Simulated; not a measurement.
# Formation energy and levels of the substitutional impurity Si_C in C (Fd-3m)

Wanted: the transition levels of a substitutional impurity in C (Fd-3m), from a cell of 128 host atoms with 1 C taken out and 1 Si put in.

Method: place-levels on PBEsol runs: charge-transition levels and formation energies with image-charge correction and potential alignment at the atomic sites; PAW set soft_1.

The experiments to compare with:

For C, diamond (bulk crystal), “Fermi level pinning by defects can explain the large reported carbon 1s binding energy variations in diamond” (2019, arxiv:1902.02958) quotes earlier work: band gap (band gap, experimental literature value) 5.5 eV [literature value quoted in passing in the introduction; temperature not stated].

### 1. The structure

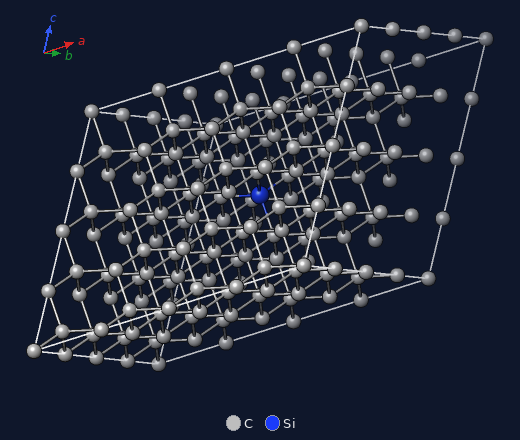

The cell as given, slightly off an axis (carbon light grey, silicon blue). Bonds to atoms that aren't drawn are left out. Some periodic images of atoms are drawn too.

The cell holds 128 atoms: 127 C and 1 Si. Cell: a = 10.052 Å, b = 10.052 Å, c = 10.052 Å, α = 60.0°, β = 60.0°, γ = 60.0°. It derives from C (space group Fd-3m). Nearest the centre at fractional (0.500, 0.500, 0.500): Si85 at 0.00 Å, C86 at 1.54 Å, C54 at 1.54 Å, C78 at 1.54 Å, C84 at 1.54 Å, C53 at 2.51 Å, C55 at 2.51 Å, C83 at 2.51 Å.

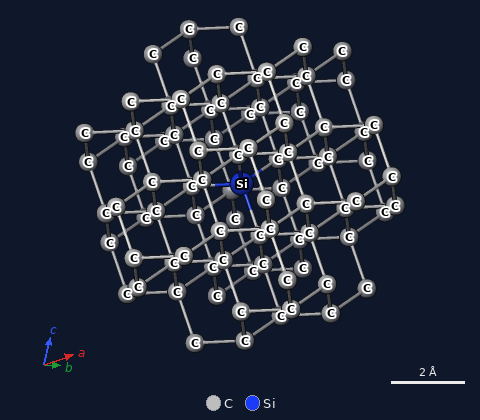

The atoms within 5 Å of the centre.

The host's dielectric constants go in as inputs: 5.87 for the electrons alone, 5.87 with the ions, from a response run on this crystal (DFPT, PBEsol) at that run's own cell.

The cell's shortest repeat is 10.1 Å.

### 2. The runs of each charge state

Levels follow from differences of total energies between charge states, each relaxed by itself.

Random displacements of about 0.05 Å break the site symmetry at the start, so that the relaxation can reach a distorted minimum if there is one. Forces are taken at one point at (¼, ¼, ¼). The cell holds 1 electron more than the neutral one, with a uniform background that keeps it neutral on the whole. The electron count is odd, so at least one spin is unpaired; this run locks the moment at 1 μB.

The sampling was tested on the host first: at the k-points planned (1x1x1 shifted 0.25 0.25 0.25) its energy lies 0.034 eV an atom from the dense-mesh value, so the final energies take a denser sampling.

One state's input; the others differ in charge, spin, start and seed, and in occupations where the table says so.

File qm1_M1.relax/input.yaml:

```yaml
crystal:
  lattice:
    - [0.0, 1.77688093, 1.77688093]
    - [1.77688093, 0.0, 1.77688093]
    - [1.77688093, 1.77688093, 0.0]
  atoms:
    - { symbol: C, position: [0.0, 0.0, 0.0] }
    - { symbol: C, position: [0.25, 0.25, 0.25] }
  supercell: [4, 4, 4]
  defects: [{ substitution: { at: 84, symbol: Si } }]
total_charge: -1
basis:
  ecutwfc: 420
  xc_grid: 2
hamiltonian:
  xc: pbesol
  pseudopotentials: { kind: paw, paw: { folder: soft_1 }, xc_functional: pbe }
kpoints:
  mp_grid: { grid: [1, 1, 1], shift: [0.25, 0.25, 0.25] }
magnetization:
  spin_polarized: true
  initial_magnetization: 1
  spin_locking: { lock_magnetization: hard }
scf:
  occupations: { method: fixed }
  max_iter: 60
output:
  forces: true
  charged_corrections: { epsilon: 5.87, static_epsilon: 5.87 }
relax:
  f_tol: 0.02
  max_steps: 80
  random_displacement: { amplitude: 0.05, seed: 6242 }
checkpoint:
  write: "../qm1_M1.relax.run"
  compress: false
  write_wavefunctions: true
  write_every: 100000
```

Run with:

```sh
> dft run input.yaml --threads 4 --pin off --max-ram 7536MiB --backend cpu --events-out ev --progress --plain --runs-dir out
```

Defect states can disperse in a cell of this size, so the energy is taken again at a 2×2×2 shifted mesh, on the relaxed structure.

The run of this state that the levels use, under PBEsol:

File qm1_M1.point/input.yaml:

```yaml
crystal:
  checkpoint: "../qm1_M1.relax.run"
  host: checkpoint
total_charge: -1
basis:
  ecutwfc: 420
  xc_grid: 2
hamiltonian:
  xc: pbesol
  pseudopotentials: { kind: paw, paw: { folder: soft_1 }, xc_functional: pbe }
kpoints:
  mp_grid: { grid: [2, 2, 2], shift: [0.5, 0.5, 0.5] }
magnetization:
  spin_polarized: true
  initial_magnetization: 1
  spin_locking: { lock_magnetization: hard }
scf:
  occupations: { method: fermi_dirac, width: 0.01 }
  max_iter: 60
output:
  forces: true
  eigenvalues: true
  charged_corrections:
    epsilon: 5.87
    static_epsilon: 5.87
    defect_position: [0.5, 0.5, 0.5]
  eigenstates: { localisation: true }
  populations: true
  efg: {}
  band_densities: [{ bands: [v1, v1] }, { bands: [c1, c1] }]
  write_density: true
  write_potential: true
  volumetric_format: npy
checkpoint:
  read: "../qm1_M1.relax.run"
  write: "../qm1_M1.point.run"
  compress: false
  write_wavefunctions: false
  write_every: 100000
```

Relaxations under PBEsol at one point at (¼, ¼, ¼); times on 4 threads of Arm Neoverse V1, shared host:

```csv
charge,moment (μB),occupations,outcome,steps,largest displacement against the far atoms (Å),time
−1,1,fixed,converged,11,0.19,5.4 min
0,0,fixed,converged,6,0.18,89 s
+1,1,fixed,converged,13,0.19,6 min
```

Single points under PBEsol at a 2×2×2 shifted mesh; times on 4 threads of Arm Neoverse V1, shared host:

| charge | moment (μB) | occupations | outcome | time |
| --- | --- | --- | --- | --- |
| −1 | 1 | fermi-dirac | converged | 5.3 min |
| 0 | 0 | fermi-dirac | converged | 87 s |
| +1 | 1 | fermi-dirac | converged | 4.9 min |

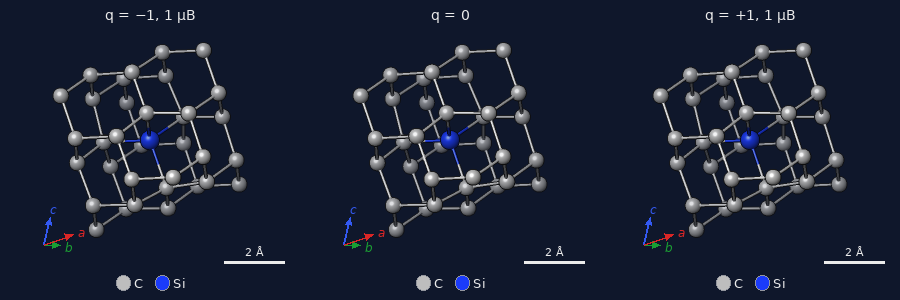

The structures near the centre after relaxation with PBEsol, by charge.

Distances (Å) from Si85 to the nearest atoms after relaxation with PBEsol:

```
charge  moment (μB)      1.      2.      3.      4.      5.      6.
    −1            1  C 1.72  C 1.72  C 1.73  C 1.73  C 2.55  C 2.55
     0            0  C 1.72  C 1.72  C 1.72  C 1.72  C 2.56  C 2.56
    +1            1  C 1.72  C 1.72  C 1.72  C 1.73  C 2.55  C 2.55
```

### 3. place-levels, PBEsol

A charged cell interacts with its images and the background, and its potential has another zero than the host's. place-levels removes the first by a point-charge model, screened by the static dielectric constant since the ions have relaxed around the charge, and the second by comparing potentials at atoms far from the defect.

The host is a run of the defect-free crystal in the same cutoffs, grids and k-points, so that basis and sampling errors cancel in part in the differences. The host is run in a cell of 2 atoms on a matching mesh. Its band edges are searched through the zone by a band path, so the gap is smaller than, or equal to, that on the mesh. Chemical potentials are energies per atom of C (diamond) and Si (diamond), run with the same functional and cutoff. Carbon is taken as diamond, which semilocal functionals can put about 0.1 eV an atom over graphite.

File levels.point.yaml:

```yaml
host:
  run: host.point.run
states: [qm1_M1.point.run, q0.point.run, qp1_M1.point.run]
geometry_from:
  qm1_M1.point.run: qm1_M1.relax.run
  q0.point.run: q0.relax.run
  qp1_M1.point.run: qp1_M1.relax.run
  host.point.run: host.relax.run
chemical_potentials:
  C:
    energy: -246.668769
    dataset: "<sha256 of the dataset>"
  Si:
    energy: -621.49341
    dataset: <sha256 of the dataset>
epsilon: 5.87
static_epsilon: 5.87
vertical:
  - { from: qm1_M1.point.run, to: qm1_M1.point_neutral.run }
  - { from: qp1_M1.point.run, to: qp1_M1.point_neutral.run }
```

Run with:

```sh
> dft place-levels levels.point.yaml -- --threads 4 --pin off --max-ram 7536MiB
```

Numbers of over 12 decimals in the logs are rounded to 6 here.

Output:

```text
[... repeated set-up lines and file paths are left out, and long positions are rounded to six places ...]
(+1/0) 0.000 eV above the valence edge (-0.538 eV without the band-filling correction), 4.020 eV under the conduction edge
(0/-1) 4.032 eV above the valence edge (+4.545 eV without the band-filling correction), in the conduction band
formation energy of charge +1: +4.421 eV with the Fermi level at the valence edge
formation energy of charge 0: +4.421 eV with the Fermi level at the valence edge
formation energy of charge -1: +8.452 eV with the Fermi level at the valence edge
vertical -1 to 0: no energy, since no alignment is typed
  the change from vertical[0].from (qm1_M1.point.run) to vertical[0].to (qm1_M1.point_neutral.run): by its potential at epsilon 5.87 it stands at 0.529 0.537 0.529, with an rms radius of about 5.6 Å (3.2 3.2 3.2 Å across the planes of the cell's vectors); [...]
vertical +1 to 0: no energy, since no alignment is typed
  the change from vertical[1].from (qp1_M1.point.run) to vertical[1].to (qp1_M1.point_neutral.run): by its potential at epsilon 5.87 it stands at 0.486 0.578 0.577, with an rms radius of about 4.9 Å (3.2 2.6 2.6 Å across the planes of the cell's vectors); [...]
  edges by pbesol, gap 4.020 eV; the host is sampled to repeats of 20.10 Å
  the defect's cells are sampled to repeats of 20.10 Å, like sampling
  charge +1: -31957.0018 eV with its correction of +0.373 eV, at epsilon 5.87, aligned at sites: -0.0228 eV, mean over 41 atomic sites at or beyond 5.03 Å from the defect at [0.5000, 0.5000, 0.5000], with +0.000000 for the charge's moments and without [...]
  charge 0: +0.000 eV for its dipole among its images, +0.000 omitted
  charge -1: -31925.9272 eV with its correction of +0.144 eV, at epsilon 5.87, aligned at sites: +0.2514 eV, mean over 41 atomic sites at or beyond 5.03 Å from the defect at [0.5000, 0.5000, 0.5000], with +0.000000 for the charge's moments and without [...]
  states[0] (qm1_M1.point.run): levels filled in part (TS 0.005 eV): its energy is of no whole electron's
  of states[2] (qp1_M1.point.run): it parts from the run at its places by a charge that spreads by about 3.2 Å along one vector (1.4 Å or more is wide), by its potential at epsilon 5.87, taken for that of held ions (one typed too small widens it), where the [...]
  of states[0] (qm1_M1.point.run): it parts from the run at its places by a charge that spreads by about 3.2 Å along one vector (1.4 Å or more is wide), by its potential at epsilon 5.87, taken for that of held ions (one typed too small widens it), where the [...]
  vertical[0].from (qm1_M1.point.run): levels filled in part (TS 0.005 eV): its energy is of no whole electron's
  of vertical[0].from (qm1_M1.point.run): its moments are held at its close (magnetization.spin_locking), by a field of 0.023 eV a Bohr magneton, and its energy and levels are of the state that this holds: a run that lets them go can end lower; [...]
  of vertical[1].from (qp1_M1.point.run): its moments are held at its close (magnetization.spin_locking), by a field of 0.173 eV a Bohr magneton, and its energy and levels are of the state that this holds: a run that lets them go can end lower; [...]
```

Run time: 0.57 s. Hardware: 4 threads of Arm Neoverse V1, shared host.

Levels between the charges placed, in eV above the valence top:

|  | gap (eV) | (+1/0) | (0/−1) |
| --- | --- | --- | --- |
| PBEsol | 4.02 | 0.00 | 4.03 |

Corrections by state:

```csv
charge,moment (μB),image terms and alignment (eV),band filling (eV),ε used,"over the lowest of its charge, as the program ranks them, band filling apart (eV)"
+1,1.0,0.373,-0.538,5.87,0.000
0,0.0,0.000,-,-,0.000
−1,1.0,0.144,-0.513,5.87,0.000
```

The charged structures listed were also run neutral, and place-levels reads from each pair, by the potential or the spins, how wide the charge is by which they differ; that can be the carrier of either run.

| charge | rms radius (Å) | spread where it is widest against the cell (Å) | wide from (Å) | reading |
| --- | --- | --- | --- | --- |
| +1 | 4.9 | 3.18 | 1.42 | wide |
| −1 | 5.6 | 3.25 | 1.42 | wide |

The neutral runs of these pairs need not share the spin of the lowest neutral state, and very wide values only mean spread over the cell.

From the program's caveats on the states, each cut to its opening words:

- charge +1 (1 μB), −1 (1 μB): it parts from the run at its places by a charge that spreads by about 3.2 Å along one vector (1.4 Å or more is wide), by its potential at epsilon 5.87, taken [...]
- charge +1 (1 μB): a band-filling correction moves a carrier to the host's band edge, which changes its energy by -0.538 eV
- charge +1 (1 μB): its alignment with the host at atomic sites is doubtful: the mean over the far sites moves by +0.0570 eV from their farther parts to their nearer, more than [...]
- charge +1 (1 μB): its moments are held at its close (magnetization.spin_locking), by a field of 0.173 eV a Bohr magneton, and its energy and levels are of the state that this [...]
- charge −1 (1 μB): a band-filling correction moves a carrier to the host's band edge, which changes its energy by -0.513 eV
- charge −1 (1 μB): its moments are held at its close (magnetization.spin_locking), by a field of 0.023 eV a Bohr magneton, and its energy and levels are of the state that this [...]

Formation energies (eV), elemental references (Δμ(C) = 0.00 eV, Δμ(Si) = 0.00 eV):

```
charge  Fermi level at the valence top  at the conduction bottom
    +1                            4.42                      8.44
     0                            4.42                      4.42
    −1                            8.45                      4.43
```

### 4. Effect of the sampling

The relaxations' own energies give the levels at their sampling, for comparison.

File levels.relax_mesh.yaml:

```yaml
host:
  run: host.relax.run
states: [qm1_M1.relax.run, q0.relax.run, qp1_M1.relax.run]
chemical_potentials:
  C:
    energy: -246.668769
    dataset: "<sha256 of the dataset>"
  Si:
    energy: -621.49341
    dataset: <sha256 of the dataset>
```

Run with:

```sh
> dft place-levels levels.relax_mesh.yaml -- --threads 4 --pin off --max-ram 7536MiB
```

Output:

```text
(+1/0) 0.049 eV beneath the valence edge (-0.351 eV without the band-filling correction), in the valence band
[...]
formation energy of charge +1: +4.489 eV with the Fermi level at the valence edge
formation energy of charge 0: +4.440 eV with the Fermi level at the valence edge
formation energy of charge -1: +8.488 eV with the Fermi level at the valence edge
  edges by pbesol, gap 4.011 eV; the host is sampled to repeats of 10.05 Å
[... the lines on each state left out ...]
```

Wall time 0.19 s (4 threads).

Levels between neighbouring charges, in eV above the valence top:

|  | gap (eV) | (+1/0) | (0/−1) |
| --- | --- | --- | --- |
| one point at (¼, ¼, ¼) | 4.01 | -0.05 | 4.05 |
| a 2×2×2 shifted mesh | 4.02 | 0.00 | 4.03 |

Going from one point at (¼, ¼, ¼) to a 2×2×2 shifted mesh moves formation energies against the elements by up to 0.07 eV; band-filling terms, which differ between samplings, are in these energies.

### 5. What came out

```json
{"gap of the host": "4.02 eV (PBEsol)", "level (plus 1/0)": "0.00 eV above the valence top (-0.54 eV above the valence top without the band-filling term)", "level (0/minus 1)": "4.03 eV above the valence top, past the conduction bottom (4.55 eV above the valence top without the band-filling term)", "lowest of the charges placed, just above the valence top (0.02 eV)": "0", "lowest of the charges placed, just below the conduction bottom (0.02 eV)": "0", "lowest formation energy at mid-gap of the charges run, elemental references": "4.42 eV"}
```

**Reading.** Of the charges placed (−1, 0 and +1), 0 is the lowest from 0.02 eV above the valence top to 0.02 eV below the conduction bottom, a gap of 4.02 eV. States placed: +1 at 1 μB; 0 at 0 μB; −1 at 1 μB. Other spin states or structures, where not listed, weren't placed. The program finds carriers beyond a band edge of the host and adds a band-filling term at charge −1 (-0.51 eV) and +1 (-0.54 eV); steps to such a charge show no bound level, and a defect level inside a band would be read the same way. Si is taken at its element; compounds, which aren't counted here, bound the chemical potentials and would shift these formation energies. Going from one point at (¼, ¼, ¼) to a 2×2×2 shifted mesh moves formation energies against the elements by up to 0.07 eV; band-filling terms, which differ between samplings, are in these energies. The program doubts the alignment of potentials for at least one state, a sign that the cell is small. Keep in mind: PBEsol makes the gap too small and tends to spread out bound carriers; force components of up to 0.34 eV/Å remain in a run at the final settings.

Comparison with the measured values:

| quantity | measured | PBEsol |
| --- | --- | --- |
| band gap (least gap of the host) (eV) | 5.5 | 4.02 (-1.48 eV) |

Measured values from arxiv:1902.02958 (2019).

How well it matches: The band gap is off by -1.48 eV: a clear miss. Local and semilocal functionals usually give gaps below the measured ones. Zero-point and thermal motion shift the measured gap.

[Logs are printed without paths, hosts, clocks, repeated set-up lines and the standing remarks that a program may print on its own settings, such as how far it seeks lower states.]

[Hosts, paths, dates, database ids (printed as entryN), source tags and the programs' standing remarks are cut or masked in the printed files.]

[Where a table of states has a column of steps, it counts the stored structures, which are thinned; the runs took as many ionic steps or more.]

[A defect's name tells the site on which it was built; relaxed atoms can leave that site.]

[For some hosts the program warned that the k-mesh of the response run may be too coarse for force constants and the static dielectric constant; such warnings are not shown here.]
